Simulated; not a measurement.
# Li6MgBr8 (Fm-3m): Mg_i (7-fold void), q = 0

How does the lattice of Li6MgBr8 (Fm-3m) respond to Mg_i (7-fold void) at charge 0, and which states lie at the filling edge? The model is a cell of 60 host atoms with 1 Mg put in.

Calculated with an electronic-structure code; plane-wave PAW DFT, PBEsol; relaxation and single points of a defect supercell.

## (1) The structure

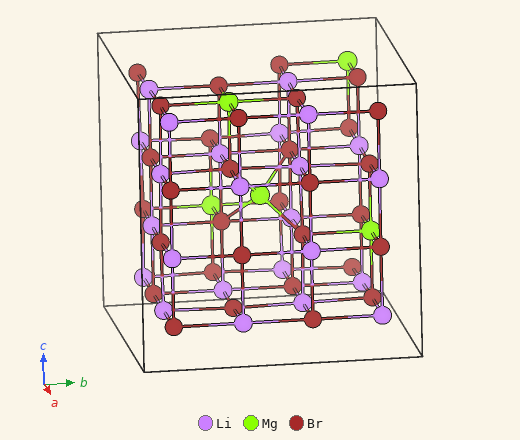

The starting structure, seen slightly off an axis (lithium purple, magnesium green, bromine red).

The cell holds 61 atoms: 24 Li, 5 Mg and 32 Br. Its edges and angles: a = 10.847 Å, b = 10.847 Å, c = 10.847 Å, α = 90.0°, β = 90.0°, γ = 90.0°. It derives from Li6MgBr8 (space group Fm-3m). Nearest the centre at fractional (0.378, 0.622, 0.622): Mg61 at 0.00 Å, Br60 at 2.36 Å, Br52 at 2.36 Å, Br46 at 2.36 Å, Li2 at 2.37 Å, Li18 at 2.37 Å, Li12 at 2.37 Å, Br30 at 2.40 Å.

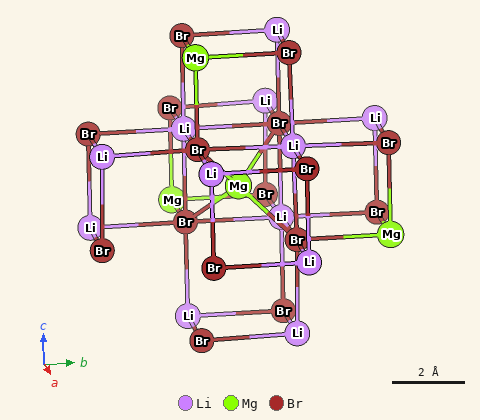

The atoms within 5 Å of the centre.

Screening for the image-charge correction: ε∞ = 3.52, ε0 = 11.03, from a response run on this crystal (DFPT, PBEsol) at that run's own cell.

The cell's shortest repeat is 10.8 Å.

## (2) Geometry, PBEsol

Random displacements of about 0.05 Å break the site symmetry at the start, so that the relaxation can reach a distorted minimum if there is one. Forces are taken at one point at (¼, ¼, ¼).

q0.relax/input.yaml reads:

```yaml
crystal:
  lattice:
    - [10.84714592, 0.0, 0.0]
    - [0.0, 10.84714592, 0.0]
    - [0.0, 0.0, 10.84714592]
  atoms:
    - { symbol: Li, position: [0.25, 0.0, 0.25] }
    - { symbol: Li, position: [0.25, 0.5, 0.75] }
    - { symbol: Li, position: [0.75, 0.0, 0.75] }
    - { symbol: Li, position: [0.75, 0.5, 0.25] }
    - { symbol: Li, position: [0.0, 0.25, 0.25] }
    - { symbol: Li, position: [0.0, 0.75, 0.75] }
    - { symbol: Li, position: [0.5, 0.25, 0.75] }
    - { symbol: Li, position: [0.5, 0.75, 0.25] }
    - { symbol: Li, position: [0.0, 0.25, 0.75] }
    - { symbol: Li, position: [0.0, 0.75, 0.25] }
    - { symbol: Li, position: [0.5, 0.25, 0.25] }
    - { symbol: Li, position: [0.5, 0.75, 0.75] }
    - { symbol: Li, position: [0.25, 0.0, 0.75] }
    - { symbol: Li, position: [0.25, 0.5, 0.25] }
    - { symbol: Li, position: [0.75, 0.0, 0.25] }
    - { symbol: Li, position: [0.75, 0.5, 0.75] }
    - { symbol: Li, position: [0.25, 0.25, 0.0] }
    - { symbol: Li, position: [0.25, 0.75, 0.5] }
    - { symbol: Li, position: [0.75, 0.25, 0.5] }
    - { symbol: Li, position: [0.75, 0.75, 0.0] }
    - { symbol: Li, position: [0.25, 0.25, 0.5] }
    - { symbol: Li, position: [0.25, 0.75, 0.0] }
    - { symbol: Li, position: [0.75, 0.25, 0.0] }
    - { symbol: Li, position: [0.75, 0.75, 0.5] }
    - { symbol: Mg, position: [0.0, 0.0, 0.0] }
    - { symbol: Mg, position: [0.0, 0.5, 0.5] }
    - { symbol: Mg, position: [0.5, 0.0, 0.5] }
    - { symbol: Mg, position: [0.5, 0.5, 0.0] }
    - { symbol: Br, position: [0.25, 0.25, 0.25] }
    - { symbol: Br, position: [0.25, 0.75, 0.75] }
    - { symbol: Br, position: [0.75, 0.25, 0.75] }
    - { symbol: Br, position: [0.75, 0.75, 0.25] }
    - { symbol: Br, position: [0.25, 0.25, 0.75] }
    - { symbol: Br, position: [0.25, 0.75, 0.25] }
    - { symbol: Br, position: [0.75, 0.25, 0.25] }
    - { symbol: Br, position: [0.75, 0.75, 0.75] }
    - { symbol: Br, position: [0.0, 0.24494824, 0.0] }
    - { symbol: Br, position: [0.0, 0.74494824, 0.5] }
    - { symbol: Br, position: [0.5, 0.24494824, 0.5] }
    - { symbol: Br, position: [0.5, 0.74494824, 0.0] }
    - { symbol: Br, position: [0.25505176, 0.0, 0.5] }
    - { symbol: Br, position: [0.25505176, 0.5, 0.0] }
    - { symbol: Br, position: [0.75505176, 0.0, 0.0] }
    - { symbol: Br, position: [0.75505176, 0.5, 0.5] }
    - { symbol: Br, position: [0.24494824, 0.0, 0.0] }
    - { symbol: Br, position: [0.24494824, 0.5, 0.5] }
    - { symbol: Br, position: [0.74494824, 0.0, 0.5] }
    - { symbol: Br, position: [0.74494824, 0.5, 0.0] }
    - { symbol: Br, position: [0.0, 0.0, 0.75505176] }
    - { symbol: Br, position: [0.0, 0.5, 0.25505176] }
    - { symbol: Br, position: [0.5, 0.0, 0.25505176] }
    - { symbol: Br, position: [0.5, 0.5, 0.75505176] }
    - { symbol: Br, position: [0.0, 0.0, 0.24494824] }
    - { symbol: Br, position: [0.0, 0.5, 0.74494824] }
    - { symbol: Br, position: [0.5, 0.0, 0.74494824] }
    - { symbol: Br, position: [0.5, 0.5, 0.24494824] }
    - { symbol: Br, position: [0.0, 0.25505176, 0.5] }
    - { symbol: Br, position: [0.0, 0.75505176, 0.0] }
    - { symbol: Br, position: [0.5, 0.25505176, 0.0] }
    - { symbol: Br, position: [0.5, 0.75505176, 0.5] }
  supercell: [1, 1, 1]
  defects:
    - { interstitial: { symbol: Mg, position: [0.377889, 0.622111, 0.622111] } }
basis:
  ecutwfc: 420
  xc_grid: 2
hamiltonian:
  xc: pbesol
kpoints:
  mp_grid: { grid: [1, 1, 1], shift: [0.25, 0.25, 0.25] }
scf:
  occupations: { method: fixed }
  max_iter: 100
output:
  forces: true
  charged_corrections: { epsilon: 3.52, static_epsilon: 11.03 }
relax:
  f_tol: 0.02
  max_steps: 80
  random_displacement: { amplitude: 0.05, seed: 5910 }
checkpoint:
  write: "../q0.relax.run"
  compress: false
  write_wavefunctions: true
  write_every: 100000
```

Launch:

```
> dft run input.yaml --threads 4 --pin off --max-ram 7536MiB --backend cpu --events-out ev --progress --plain --runs-dir out
```

Numbers of over 12 decimals in the logs are rounded to 6 here.

The log of the run:

```text
[... repeated set-up lines and file paths are left out, and long positions are rounded to six places ...]
Engine: dft, aarch64-unknown-linux-gnu
Pseudopotentials: kind: paw
Pseudopotential: Li, paw, valence charge 3, recommended cutoff 420 eV (normal), Li.paw
Pseudopotential: Mg, paw, valence charge 10, recommended cutoff 420 eV (normal), Mg.paw
Pseudopotential: Br, paw, valence charge 7, recommended cutoff 420 eV (normal), Br.paw
Functional definition: PBEsol
  exchange = pbesol_x
  correlation = pbesol_c
Crystal: 61 atoms, lattice volume = 1276.281 Å³
Basis set: ecut = 420 eV, 24885 PW (Γ), exchange–correlation on 150×150×150 points (8 copies of the dense FFT grid, shifted against one another)
Bands: 234, of which v1, the nominal top of the filled ones, is band 173 counted from 1 (172 counted from 0)
Symmetry: 1 space group operations
k-points: 1
Non-local potential: Li, projectors of the file, l = 0: 3, l = 1: 2, l = 2: 1
Non-local potential: Mg, projectors of the file, l = 0: 3, l = 1: 2, l = 2: 1
Non-local potential: Br, projectors of the file, l = 0: 2, l = 1: 2, l = 2: 2
PAW form: soft (Blöchl's): semilocal exchange-correlation on the pseudo side does not see the compensation charge
PAW frozen core: Mg, regenerated for the run's functional, and the local potential with it (the file was generated under x = pbe(κ = 0.804, μ = 0.219515), c = pbe(β = 0.066725))
PAW frozen core: Br, regenerated for the run's functional, and the local potential with it (the file was generated under x = pbe(κ = 0.804, μ = 0.219515), c = pbe(β = 0.066725))
PAW one-centre angular grid: Li, 110 points (default); XC on 64 Gauss nodes
PAW one-centre angular grid: Mg, 110 points (default); XC on 64 Gauss nodes
PAW one-centre angular grid: Br, 110 points (default); XC on 64 Gauss nodes
Initial density: superposition of atomic densities (neutral atoms: chi_scale 0, normalization atom), corrected by the library's trained network
Initial wavefunctions: pseudopotential atomic-orbital guess
Functional: x = pbesol(κ = 0.804, μ = 0.123457), c = pbesol(β = 0.046)
SCF iter   1: F=—  HF=-102085.181140 eV  |F-HF|=—  |Δ(HF+E_count)|=         —  Δρ=5.62e-3  dr2=1.83e0  ethr=1.77e-3  ⟨swp⟩=8.0  Hψ=834  notcnv=0  defer=58
preconditioner: auto → Resta (q_TF=auto, 2.195 Å⁻¹)  ε∞=3.5  [insulator: Δε(μ)=0.485 eV  Ē_g=9.135 eV  n_scr=250 (ndim 8)  ℏωp=14.5 eV  f_vac=0.007  ε∞_Penn≈3.5]
SCF iter   2: F=—  HF=-102084.829297 eV  |F-HF|=—  |Δ(HF+E_count)|=   3.52e-1  Δρ=2.39e-3  dr2=1.89e-1  ethr=5.28e-4  ⟨swp⟩=4.0  Hψ=251  notcnv=0  defer=59
SCF iter   3: F=—  HF=-102084.799317 eV  |F-HF|=—  |Δ(HF+E_count)|=   3.00e-2  Δρ=1.22e-3  dr2=3.62e-2  ethr=5.47e-5  ⟨swp⟩=4.0  Hψ=282  notcnv=0  defer=59
SCF iter   4: F=—  HF=-102084.793751 eV  |F-HF|=—  |Δ(HF+E_count)|=   5.57e-3  Δρ=3.77e-4  dr2=4.43e-3  ethr=1.05e-5  ⟨swp⟩=4.0  Hψ=314  notcnv=0  defer=59
SCF iter   5: F=—  HF=-102084.792056 eV  |F-HF|=—  |Δ(HF+E_count)|=   1.70e-3  Δρ=1.10e-4  dr2=3.59e-4  ethr=1.28e-6  ⟨swp⟩=2.0  Hψ=362  notcnv=0  defer=59
SCF iter   6: F=—  HF=-102084.792096 eV  |F-HF|=—  |Δ(HF+E_count)|=   4.04e-5  Δρ=4.15e-5  dr2=6.43e-5  ethr=1.04e-7  ⟨swp⟩=3.0  Hψ=309  notcnv=0  defer=59
SCF iter   7: F=-102084.792095 eV  HF=-102084.792097 eV  |F-HF|=2.02e-6  |Δ(HF+E_count)|=   6.61e-7  Δρ=1.27e-5  dr2=6.34e-6  ethr=2.89e-9  ⟨swp⟩=4.0  Hψ=863  notcnv=0
SCF 1 converged in 7 iterations: F = -102084.792095 eV  dr2 = 6.34e-6
  greatest PAW one-centre occupation: 1.000 electrons in one spin orbital (limit 2), on the Mg atom at site 60 (counted from 0), in its partial waves of l = 1
relax step   1: F+E_penalty+E_count = -102084.79209467 eV  Δ(F+E_penalty+E_count) = +0.000e0 eV  max|allowed force component| = 1.838e0 eV/Å  Δτ_max = 0.0000 Å  (7 SCF iters, dr2 threshold 1.00e-5 eV, accepted)
[... the SCF cycles and remarks between the steps are left out from here to the last step ...]
relax step   2: F+E_penalty+E_count = -102086.74631163 eV  Δ(F+E_penalty+E_count) = -1.954e0 eV  max|allowed force component| = 1.103e0 eV/Å  Δτ_max = 0.1950 Å  (5 SCF iters, dr2 threshold 1.00e-4 eV, accepted)
relax step   3: F+E_penalty+E_count = -102087.77862943 eV  Δ(F+E_penalty+E_count) = -1.032e0 eV  max|allowed force component| = 5.358e-1 eV/Å  Δτ_max = 0.2000 Å  (5 SCF iters, dr2 threshold 7.61e-5 eV, accepted)
relax step   4: F+E_penalty+E_count = -102088.24004086 eV  Δ(F+E_penalty+E_count) = -4.614e-1 eV  max|allowed force component| = 2.432e-1 eV/Å  Δτ_max = 0.1992 Å  (5 SCF iters, dr2 threshold 6.77e-5 eV, accepted)
relax step   5: F+E_penalty+E_count = -102088.32988062 eV  Δ(F+E_penalty+E_count) = -8.984e-2 eV  max|allowed force component| = 1.241e-1 eV/Å  Δτ_max = 0.1947 Å  (6 SCF iters, dr2 threshold 1.22e-5 eV, accepted)
relax step   6: F+E_penalty+E_count = -102088.41431471 eV  Δ(F+E_penalty+E_count) = -8.443e-2 eV  max|allowed force component| = 1.448e-1 eV/Å  Δτ_max = 0.2000 Å  (6 SCF iters, dr2 threshold 3.17e-6 eV, accepted)
relax step   7: F+E_penalty+E_count = -102088.49450106 eV  Δ(F+E_penalty+E_count) = -8.019e-2 eV  max|allowed force component| = 1.246e-1 eV/Å  Δτ_max = 0.1992 Å  (6 SCF iters, dr2 threshold 5.46e-6 eV, accepted)
relax step   8: F+E_penalty+E_count = -102088.60621825 eV  Δ(F+E_penalty+E_count) = -1.117e-1 eV  max|allowed force component| = 1.559e-1 eV/Å  Δτ_max = 0.1967 Å  (5 SCF iters, dr2 threshold 1.15e-5 eV, accepted)
relax step   9: F+E_penalty+E_count = -102088.73164601 eV  Δ(F+E_penalty+E_count) = -1.254e-1 eV  max|allowed force component| = 1.795e-1 eV/Å  Δτ_max = 0.1964 Å  (5 SCF iters, dr2 threshold 1.80e-5 eV, accepted)
relax step  10: F+E_penalty+E_count = -102088.85919668 eV  Δ(F+E_penalty+E_count) = -1.276e-1 eV  max|allowed force component| = 1.909e-1 eV/Å  Δτ_max = 0.1961 Å  (5 SCF iters, dr2 threshold 3.22e-5 eV, accepted)
relax step  11: F+E_penalty+E_count = -102088.97782489 eV  Δ(F+E_penalty+E_count) = -1.186e-1 eV  max|allowed force component| = 1.658e-1 eV/Å  Δτ_max = 0.2000 Å  (5 SCF iters, dr2 threshold 3.64e-5 eV, accepted)
relax step  12: F+E_penalty+E_count = -102089.08484790 eV  Δ(F+E_penalty+E_count) = -1.070e-1 eV  max|allowed force component| = 1.366e-1 eV/Å  Δτ_max = 0.1912 Å  (5 SCF iters, dr2 threshold 2.07e-5 eV, accepted)
relax step  13: F+E_penalty+E_count = -102089.17167113 eV  Δ(F+E_penalty+E_count) = -8.682e-2 eV  max|allowed force component| = 4.912e-2 eV/Å  Δτ_max = 0.2000 Å  (5 SCF iters, dr2 threshold 1.27e-5 eV, accepted)
relax step  14: F+E_penalty+E_count = -102089.19661849 eV  Δ(F+E_penalty+E_count) = -2.495e-2 eV  max|allowed force component| = 2.869e-2 eV/Å  Δτ_max = 0.1227 Å  (7 SCF iters, accepted)
SCF iter   1: F=—  HF=-102089.205320 eV  |F-HF|=—  |Δ(HF+E_count)|=         —  Δρ=1.42e-3  dr2=1.82e-2  ethr=4.41e-5  ⟨swp⟩=6.0  Hψ=439  notcnv=0  defer=59
SCF iter   2: F=—  HF=-102089.200755 eV  |F-HF|=—  |Δ(HF+E_count)|=   4.57e-3  Δρ=6.98e-4  dr2=3.74e-3  ethr=5.26e-6  ⟨swp⟩=3.0  Hψ=387  notcnv=0  defer=59
SCF iter   3: F=—  HF=-102089.199901 eV  |F-HF|=—  |Δ(HF+E_count)|=   8.54e-4  Δρ=5.87e-5  dr2=3.22e-5  ethr=1.08e-6  ⟨swp⟩=3.0  Hψ=352  notcnv=0  defer=59
SCF iter   4: F=—  HF=-102089.198389 eV  |F-HF|=—  |Δ(HF+E_count)|=   1.51e-3  Δρ=1.51e-5  dr2=3.33e-6  ethr=9.32e-9  ⟨swp⟩=2.0  Hψ=350  notcnv=0  defer=59
SCF iter   5: F=—  HF=-102089.198390 eV  |F-HF|=—  |Δ(HF+E_count)|=   1.10e-6  Δρ=2.78e-6  dr2=1.76e-7  ethr=9.62e-10  ⟨swp⟩=2.0  Hψ=347  notcnv=0  defer=59
SCF iter   6: F=-102089.198390 eV  HF=-102089.198390 eV  |F-HF|=1.73e-9  |Δ(HF+E_count)|=   3.50e-8  Δρ=8.37e-7  dr2=1.86e-8  ethr=2.89e-11  ⟨swp⟩=5.0  Hψ=713  notcnv=0
SCF 15 converged in 6 iterations: F = -102089.198390 eV  dr2 = 1.86e-8
relax step  15: F+E_penalty+E_count = -102089.19838974 eV  Δ(F+E_penalty+E_count) = -1.771e-3 eV  max|allowed force component| = 7.651e-3 eV/Å  Δτ_max = 0.0314 Å  (6 SCF iters, accepted)
NSCF: frozen V_eff on 1 k-points
the band table was solved once a step of the walk had ended and its energy, with any forces and stress, was formed, with the checks that follow a solve (1286 applications of the Hamiltonian). They found nothing against the state; [...]
SCF converged after 6 iterations
Free energy (F): -102089.198390 eV
Harris-Foulkes:  -102089.198390 eV  (|F-HF|=1.73e-9)
Internal energy: -102089.198390 eV  (E = F + TS)
E sigma→0 (E₀):  -102089.198390 eV
Fermi energy:    6.785872 eV
--- Per-component energies (eV) ---
  E_band       = -4267.292147
  E_kinetic    = 5200.091720
  E_local      = -18642.600877  (includes V_loc(G=0)·N_el)
  E_nonlocal   = 1952.209563
  E_hartree    = 5945.264258
  E_xc         = -8793.613131
  E_vxc        = -3873.902206  (∫ρ·V_xc dr)
  E_paw        = -72370.365723  (= ΣΔE_a)
  E_vpaw       = -793.619756  (= ΣTr[D̂ρ^β])
  E_aug_tail   = 0.000368  (compensation charges beyond the density's cutoff)
  E_ewald      = -15383.431530
  E_core_change = 3.246962  (= ΣΔE_core)
  E_smearing   = -0.000000  (= −TS)
  E_closure    = -0.000000  (closes the sum)
  Σ components = -102089.198390   (vs F -102089.198390, Δ=0.00e0)
--- Forces (eV/Å), atoms counted from 1 ---
  atom   1  Li     0.00041690     0.00004307     0.00069427
  atom   2  Li     0.00260575    -0.00044189    -0.00013182
  [... 9 atoms left out ...]
  atom  12  Li     0.00065452    -0.00076438    -0.00164492
  [... 3 atoms left out ...]
  atom  16  Li     0.00134030     0.00035886     0.00013898
  [... 1 atom left out ...]
  atom  18  Li     0.00353616     0.00015358    -0.00041835
  [... 5 atoms left out ...]
  atom  24  Li     0.00028856     0.00059636     0.00032127
  [... 5 atoms left out ...]
  atom  30  Br     0.00129478    -0.00106089    -0.00156855
  [... 15 atoms left out ...]
  atom  46  Br     0.00066429     0.00388351     0.00438104
  [... 5 atoms left out ...]
  atom  52  Br    -0.00297413     0.00148885    -0.00025597
  [... 7 atoms left out ...]
  atom  60  Br    -0.00284080    -0.00013582     0.00196656
  atom  61  Mg     0.00064974    -0.00128777    -0.00326400
  max |Σ_I F_I| component: 1.57e-5 eV/Å
--- Band table (eV) ---
  k-point 0: bands = ["-71.0760", "-70.8020", "-70.8016", "-70.8016", [... 226 left out ...] "11.2051", "11.2065", "11.2177", "11.2398"]
--- Relaxed structure (15 steps of the walk, 15 accepted, 0 SCFs on fresh bases) ---
  F+E_penalty+E_count = -102089.19838974 eV   max|allowed force component| = 7.651e-3 eV/Å
  atoms:
    - { symbol: Li, position: [0.248119, 0.003170, 0.252064] }
    - { symbol: Li, position: [0.240290, 0.502260, 0.760027] }
    [... 9 atoms left out ...]
    - { symbol: Li, position: [0.497358, 0.757896, 0.757675] }
    [... 3 atoms left out ...]
    - { symbol: Li, position: [0.753637, 0.501498, 0.757810] }
    [... 1 atom left out ...]
    - { symbol: Li, position: [0.240275, 0.760244, 0.502028] }
    [... 5 atoms left out ...]
    - { symbol: Li, position: [0.753689, 0.758023, 0.501259] }
    [... 5 atoms left out ...]
    - { symbol: Br, position: [0.248167, 0.751398, 0.751186] }
    [... 15 atoms left out ...]
    - { symbol: Br, position: [0.234591, 0.503816, 0.503571] }
    [... 5 atoms left out ...]
    - { symbol: Br, position: [0.496533, 0.500428, 0.766272] }
    [... 7 atoms left out ...]
    - { symbol: Br, position: [0.496525, 0.766545, 0.500151] }
    - { symbol: Mg, position: [0.498364, 0.502940, 0.502703] }
```

Wall time 2.7 min (4 threads of Arm Neoverse V1, shared host); peak memory 1.8 GiB; 10 min of CPU time.

The steps of the relaxation:

```csv
step,energy less that of the first step (eV),largest force component (eV/Å)
1,0.0000,1.8375
2,-1.9542,1.1035
3,-2.9865,0.5358
4,-3.4479,0.2432
5,-3.5378,0.1241
6,-3.6222,0.1448
7,-3.7024,0.1246
8,-3.8141,0.1559
9,-3.9396,0.1795
10,-4.0671,0.1909
11,-4.1857,0.1658
12,-4.2928,0.1366
13,-4.3796,0.0491
14,-4.4045,0.0287
15,-4.4063,0.0077
```

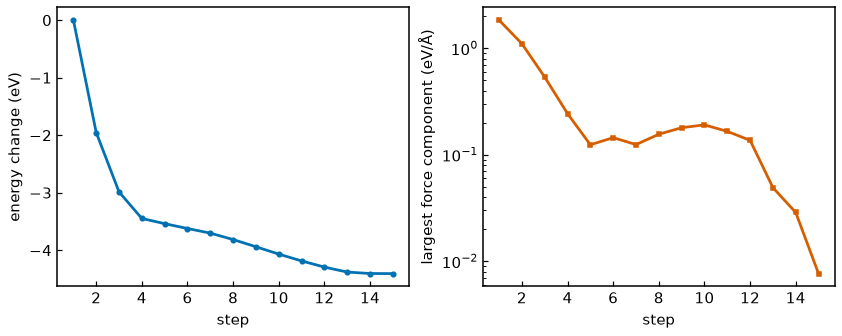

Energy and largest force along the relaxation.

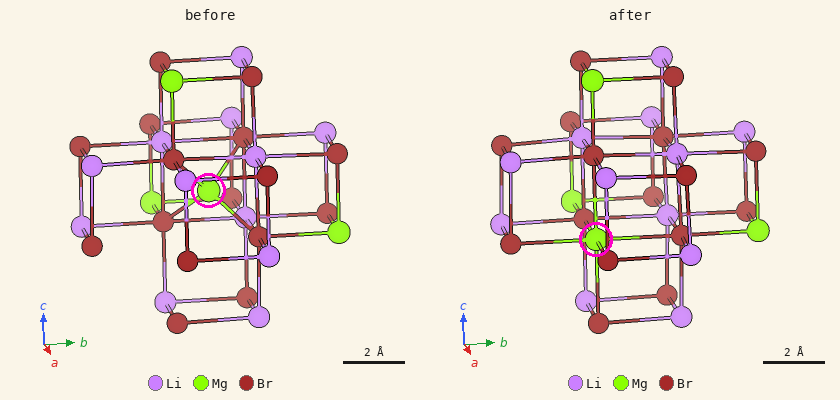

Before and after: the atoms that start within 5 Å of the centre. Mg61, which moves most, is ringed if it is among them.

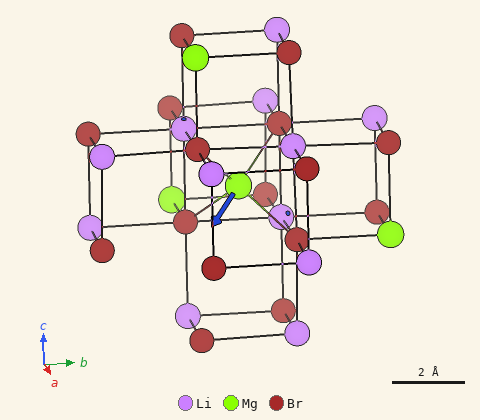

Displacements in the relaxation from the typed sites near the centre, scaled, the mean shift taken out; the longest in the cell stands for 2.25 Å.

The atoms that moved most (Å, from the sites as typed, ahead of the random displacement, the mean shift of all atoms taken out):

```csv
atom,dx,dy,dz,length
Mg61,1.305,-1.296,-1.297,2.251
Li2,-0.107,0.021,0.107,0.153
Li18,-0.107,0.107,0.021,0.153
Li8,-0.022,0.109,-0.063,0.128
Li7,-0.022,-0.063,0.109,0.128
Br60,-0.039,0.121,0.000,0.127
Br52,-0.039,0.001,0.120,0.127
Br46,-0.114,0.038,0.037,0.126
```

The largest force component ends at 0.0077 eV/Å, within the tolerance of 0.02 eV/Å. The energy fell by 4.41 eV, counted from the randomly displaced start.

Neighbours of Mg61 at the end:

```csv
atom,distance (Å)
Br52,2.859
Br60,2.860
Br44,2.861
Br46,2.861
Br39,2.862
Br56,2.862
Li12,3.911
Li16,3.915
Li24,3.915
Li14,3.926
Li21,3.926
Li11,3.928
Li18,3.953
Li2,3.953
Li19,3.956
Li4,3.956
```

(Part 1 of 2 ends here.)

[Logs are printed without paths, hosts, clocks, repeated set-up lines and the standing remarks that a program may print on its own settings, such as how far it seeks lower states.]

[Hosts, paths, dates, database ids (printed as entryN), source tags and the programs' standing remarks are cut or masked in the printed files.]

[A defect's name tells the site on which it was built; relaxed atoms can leave that site.]

[For some hosts the program warned that the k-mesh of the response run may be too coarse for force constants and the static dielectric constant; such warnings are not shown here.]
